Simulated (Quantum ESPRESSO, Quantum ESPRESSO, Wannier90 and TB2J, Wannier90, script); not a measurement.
# CoS2: a test of exchange couplings that could not be completed

Aim: exchange couplings of CoS2 from a Wannier model, and a test of them on the energies of other orders.

Program: Quantum ESPRESSO, Wannier90 and TB2J. Level of theory: PBE, plane waves, collinear spins. Results are calculated unless marked as measured.

**1. Set-up**

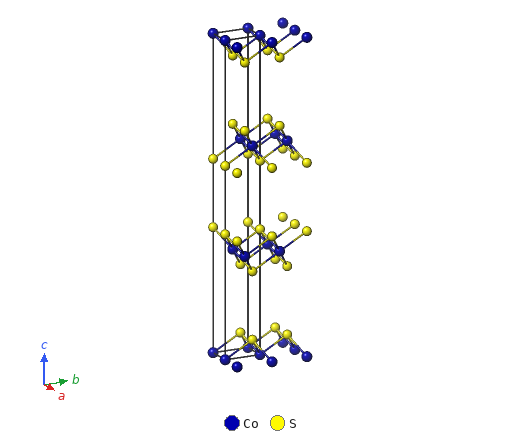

Start, viewed slightly off an axis; cobalt blue, sulfur yellow. 2×2×1 cells are drawn. This picture shows the conventional cell, with its axes. Bonds to atoms that aren't drawn are left out. Some periodic images of atoms are drawn too.

The cell is taken from the Materials Project. The cell comes from a database of computed structures and need not be a phase that has been made.

**2. Self-consistent run**

Isotropic couplings come from the two spin channels of a collinear state, so this run has no spin–orbit coupling. It also sets the energy scale for the windows.

Starting order: parallel moments.

File scf.in:

```
&control
  calculation = 'scf', prefix = 'w', outdir = './tmp', pseudo_dir = './pseudo'
/
&system
  ibrav = 0, nat = 3, ntyp = 2
  ecutwfc = 82
  occupations = 'smearing', smearing = 'fd', degauss = 0.003675
  nbnd = 21
  nspin = 2
  starting_magnetization(1) = 0.265
/
&electrons
  conv_thr = 1e-09, mixing_beta = 0.7, mixing_mode = 'plain', electron_maxstep = 100
/
CELL_PARAMETERS angstrom
 1.60486305 0.92656812 7.10012560
 -1.60486305 0.92656812 7.10012560
 0.00000000 -1.85313623 7.10012560
ATOMIC_SPECIES
 Co 1.0 Co.upf
 S 1.0 S.upf
ATOMIC_POSITIONS crystal
 Co 0.00000000 0.00000000 0.00000000
 S 0.60707300 0.60707300 0.60707300
 S 0.39292700 0.39292700 0.39292700
K_POINTS automatic
 10 10 10 0 0 0
```

Run with:

```sh
$ OMP_NUM_THREADS=1 mpirun -n 4 pw.x -nk 4 -in scf.in > scf.out
```

The program printed:

```text
[excerpt: banner, timings and solver notes left out]
Program PWSCF v.7.5 starts
     bravais-lattice index     =            0
     lattice parameter (alat)  =      13.8668  a.u.
     unit-cell volume          =     427.4932 (a.u.)^3
     number of atoms/cell      =            3
     number of atomic types    =            2
     number of electrons       =        29.00
     number of Kohn-Sham states=           21
     kinetic-energy cutoff     =      82.0000  Ry
     charge density cutoff     =     328.0000  Ry
     scf convergence threshold =      1.0E-09
     mixing beta               =       0.7000
     number of iterations used =            8  plain     mixing
     Exchange-correlation= PBE
                           (   1   4   3   4   0   0   0)
     celldm(1)=  13.866766  celldm(2)=   0.000000  celldm(3)=   0.000000
     celldm(4)=   0.000000  celldm(5)=   0.000000  celldm(6)=   0.000000
     crystal axes: (cart. coord. in units of alat)
               a(1) = (   0.218706   0.126270   0.967586 )
               a(2) = (  -0.218706   0.126270   0.967586 )
               a(3) = (   0.000000  -0.252541   0.967586 )
     reciprocal axes: (cart. coord. in units 2 pi/alat)
               b(1) = (  2.286169  1.319920  0.344500 )
               b(2) = ( -2.286169  1.319920  0.344500 )
               b(3) = (  0.000000 -2.639841  0.344500 )
     PseudoPot. # 1 for Co read from file:
     ./pseudo/Co.upf
     Pseudo is Norm-conserving + core correction, Zval = 17.0
     Generated using ONCVPSP code by D. R. Hamann
     PseudoPot. # 2 for S  read from file:
     ./pseudo/S.upf
     Pseudo is Norm-conserving + core correction, Zval =  6.0
     Generated using ONCVPSP code by D. R. Hamann
     atomic species   valence    mass     pseudopotential
     Co               17.00     1.00000     Co( 1.00)
     S                 6.00     1.00000     S ( 1.00)
     Starting magnetic structure
     atomic species   magnetization
     Co              0.265
     S               0.000
     12 Sym. Ops., with inversion, found
   Cartesian axes
     site n.     atom                  positions (alat units)
         1        Co     tau(   1) = (   0.0000000   0.0000000   0.0000000  )
         2        S      tau(   2) = (   0.0000000   0.0000000   1.7621866  )
         3        S      tau(   3) = (   0.0000000   0.0000000   1.1405724  )
[... cut ...]
     estimated scf accuracy    <       0.00000014 Ry
     total magnetization       =     0.39 Bohr mag/cell
     absolute magnetization    =     0.40 Bohr mag/cell
     iteration # 12     ecut=    82.00 Ry     beta= 0.70
     total energy              =    -350.27066904 Ry
     estimated scf accuracy    <          9.1E-09 Ry
     total magnetization       =     0.39 Bohr mag/cell
     absolute magnetization    =     0.39 Bohr mag/cell
     iteration # 13     ecut=    82.00 Ry     beta= 0.70
     total energy              =    -350.27066910 Ry
     estimated scf accuracy    <          9.3E-09 Ry
     total magnetization       =     0.38 Bohr mag/cell
     absolute magnetization    =     0.39 Bohr mag/cell
     iteration # 14     ecut=    82.00 Ry     beta= 0.70
     Magnetic moment per site  (integrated on atomic sphere of radius R)
     atom   1 (R=0.126)  charge= 15.0942  magn=  0.2865
     atom   2 (R=0.126)  charge=  3.6020  magn=  0.0286
     atom   3 (R=0.126)  charge=  3.6020  magn=  0.0286
     End of self-consistent calculation
     Number of k-points >= 100: set verbosity='high' to print the bands.
     the Fermi energy is     5.5901 ev
!    total energy              =    -350.27066910 Ry
     estimated scf accuracy    <          6.3E-10 Ry
     smearing contrib. (-TS)   =      -0.00200706 Ry
     internal energy E=F+TS    =    -350.26866204 Ry
     The total energy is F=E-TS. E is the sum of the following terms:
     one-electron contribution =    -397.49238832 Ry
     hartree contribution      =     208.38480589 Ry
     xc contribution           =     -68.68678460 Ry
     ewald contribution        =     -92.47429500 Ry
     total magnetization       =     0.38 Bohr mag/cell
     absolute magnetization    =     0.39 Bohr mag/cell
     convergence has been achieved in  14 iterations
     XML data file, charge density, pseudopotentials, collected wavefunctions
     Called by init_run:
     Called by electrons:
     Called by c_bands:
     Called by *egterg:
     Called by h_psi:
                                        0.00s GPU  (    3325 calls)
     General routines
     Parallel routines
=------------------------------------------------------------------------------=
   JOB DONE.
=------------------------------------------------------------------------------=
=------------------------------------------------------------------------------=
   JOB DONE.
=------------------------------------------------------------------------------=
```

Elapsed: 11 min, on 4 MPI ranks of Arm Neoverse V1, shared host; 44 min of CPU time.

This step gave:

* Fermi energy: 5.590 eV
* magnetization: 0.38 μB
* absolute magnetization: 0.39 μB

Spin moment in the sphere by atom:

```csv
atom,spin moment in the sphere (μB)
Co1,0.286
S2,0.029
S3,0.029
```

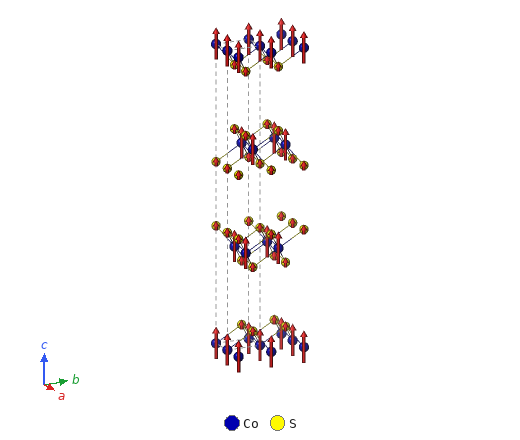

Spin moment in the sphere as arrows, the longest 0.286 μB. Up and down stand for the sign. Arrows give size and sign along the axis of quantisation, drawn up and down the page. Each arrow also spans its atom, so small moments look longer than they are. Bonds to atoms that aren't drawn are left out. 2×2×1 conventional cells are drawn. Some periodic images of atoms are drawn too.

The largest moment ends at 0.29 μB, far under the largest typed one.

**3. States on the Wannier mesh**

This interface needs every point of a uniform mesh, without symmetry, and many empty states for the outer window.

File nscf.in:

```
&control
  calculation = 'nscf', prefix = 'w', outdir = './tmp', pseudo_dir = './pseudo', verbosity = 'low'
/
&system
  ibrav = 0, nat = 3, ntyp = 2
  ecutwfc = 82
  occupations = 'smearing', smearing = 'fd', degauss = 0.003675
  nbnd = 27
  nspin = 2
  starting_magnetization(1) = 0.265
  nosym = .true., noinv = .true.
/
&electrons
  conv_thr = 1e-09, mixing_beta = 0.7, mixing_mode = 'plain', electron_maxstep = 100, diago_full_acc = .true.
/
CELL_PARAMETERS angstrom
 1.60486305 0.92656812 7.10012560
 -1.60486305 0.92656812 7.10012560
 0.00000000 -1.85313623 7.10012560
ATOMIC_SPECIES
 Co 1.0 Co.upf
 S 1.0 S.upf
ATOMIC_POSITIONS crystal
 Co 0.00000000 0.00000000 0.00000000
 S 0.60707300 0.60707300 0.60707300
 S 0.39292700 0.39292700 0.39292700
K_POINTS crystal
125
 0.0000000000 0.0000000000 0.0000000000 0.00800000
 0.0000000000 0.0000000000 0.2000000000 0.00800000
 0.0000000000 0.0000000000 0.4000000000 0.00800000
 ... (the rest of the uniform mesh)
```

Run with:

```sh
$ OMP_NUM_THREADS=1 mpirun -n 4 pw.x -nk 4 -in nscf.in > nscf.out
```

The program printed:

```text
[excerpt: banner, timings and solver notes left out]
[banner, memory and clock lines left out]
     bravais-lattice index     =            0
     lattice parameter (alat)  =      13.8668  a.u.
     unit-cell volume          =     427.4932 (a.u.)^3
     number of atoms/cell      =            3
     number of atomic types    =            2
     number of electrons       =        29.00
     number of Kohn-Sham states=           27
     kinetic-energy cutoff     =      82.0000  Ry
     charge density cutoff     =     328.0000  Ry
[...]
The potential is recalculated from file :
     ./tmp/w.save/charge-density
     Starting wfcs are   18 randomized atomic wfcs +    9 random wfcs
     Band Structure Calculation
     c_bands:  1 eigenvalues not converged
     End of band structure calculation
     Number of k-points >= 100: set verbosity='high' to print the bands.
     the Fermi energy is     5.6331 ev
     (compare with:     5.5901 eV, computed in scf)
     XML data file, pseudopotentials, collected wavefunctions
                                        0.00s GPU  (    3668 calls)
                                        0.00s GPU  (    3668 calls)
```

Wall time 11 min (4 MPI ranks).

**4. The interface to Wannier90, spin up**

Overlaps and projections are written for Wannier90; the same call with spin_component = 'down' serves the other channel.

File pw2wan.in:

```
&inputpp
  outdir = './tmp', prefix = 'w', seedname = 'w_up'
  write_mmn = .true., write_amn = .true., spin_component = 'up'
/
```

Run with:

```sh
$ OMP_NUM_THREADS=1 mpirun -n 4 pw2wannier90.x -in pw2wan.in > pw2wannier90_up.out
```

The program printed:

```text
[excerpt: banner, timings and solver notes left out]
[banner, memory and clock lines left out]
     Reading nscf_save data
     ./tmp/w.save/
     IMPORTANT: XC functional enforced from input :
     Exchange-correlation= PBE
                           (   1   4   3   4   0   0   0)
     Any further DFT definition will be discarded
     Please, verify this is what you really want
     Reading collected, re-writing distributed wavefunctions
      Spin CASE ( up )
  Wannier mode is: standalone
  -----------------
  *** Reading nnkp
  -----------------
[...]
[... cut ...]
   -0.000000    0.000000    1.140581  1  2  1    1.000000
   -0.000000    0.000000    1.140581  1  3  1    1.000000
  Reading data about k-point neighbours
  All neighbours are found
  Opening pp-files
  *** Compute  A projections
  Number of local k points =      250
  AMN calculated
  ---------------
  *** Compute  M
  ---------------
  Number of local k points =      250
  MMN calculated
  *** Orbital terms are not computed
  *** SHC terms are not computed
  ----------------
  *** Write bands
  ----------------
  *** Plot info is not printed
  *** Parity info is not printed
  ------------
  *** Stop pp
  ------------
     Internal routines:
     Internal routines:
```

It took 45 s on 4 MPI ranks.

**5. Wannier90, spin up**

The subspace is chosen for smoothness across the zone with the frozen states kept; with no localisation steps the functions are the projections of the trial orbitals on that subspace.

File w_up.win:

```
num_wann = 14
num_bands = 23
exclude_bands = 1-4
dis_win_max = 18.49
dis_froz_max = 8.59
dis_num_iter = 100
dis_conv_tol = 1e-7
dis_mix_ratio = 0.8
num_iter = 0
conv_tol = 1e-6
conv_window = 4
num_print_cycles = 50
guiding_centres = true
write_hr = true
write_xyz = true
begin projections
f=0.000000,0.000000,0.000000:s;d
f=0.607073,0.607073,0.607073:s;p
f=0.392927,0.392927,0.392927:s;p
end projections
begin unit_cell_cart
ang
 1.60486305 0.92656812 7.10012560
 -1.60486305 0.92656812 7.10012560
 0.00000000 -1.85313623 7.10012560
end unit_cell_cart
begin atoms_frac
Co 0.00000000 0.00000000 0.00000000
S 0.60707300 0.60707300 0.60707300
S 0.39292700 0.39292700 0.39292700
end atoms_frac
mp_grid = 5 5 5
begin kpoints
 0.0000000000 0.0000000000 0.0000000000
 0.0000000000 0.0000000000 0.2000000000
 0.0000000000 0.0000000000 0.4000000000
 ... (the rest of the uniform mesh)
end kpoints
```

Run with:

```sh
$ OMP_NUM_THREADS=1 mpirun -n 4 wannier90.x w_up > wannier90_up.out
```

The program printed:

```text
[excerpt: banners, tables of k-points and intermediate centres left out]
                                    SYSTEM
                                    ------
                              Lattice Vectors (Ang)
                    a_1     1.604863   0.926568   7.100126
                    a_2    -1.604863   0.926568   7.100126
                    a_3     0.000000  -1.853136   7.100126
                   Unit Cell Volume:      63.34796  (Ang^3)
                        Reciprocal-Space Vectors (Ang^-1)
                    b_1     1.957546   1.130189   0.294980
[...]
 All done: wannier90 exiting
```

Wannier90's subspace iteration was stopped at its cap, which is common practice; the check of the interpolation is the first test of the model.

This step gave:

```
gauge-invariant spread : 13.88 Å²
diagonal spread        : 0.01442 Å²
off-diagonal spread    : 5.444 Å²
total spread           : 19.34 Å²
```

Interpolated by postw90 (geninterp) along a path through the zone, the model misses the run's bands near the Fermi energy by 25 meV r.m.s. (105 meV at most).

[end of part 1 of 2]

[Logs and program files are shortened in this print: banners, set-up blocks, solver, clock and traceback lines can be left out without a mark of their own.]

[Logs are printed without paths, hosts, clocks, repeated set-up lines and the standing remarks that a program may print on its own settings, such as how far it seeks lower states.]

[Hosts, paths, dates, database ids (printed as entryN), source tags and the programs' standing remarks are cut or masked in the printed files.]

[Where a cell is said to come from a database of computed structures, the database is the Materials Project.]

[Lattice constants of own cells that a recipe calls measured were typed without a cited source.]
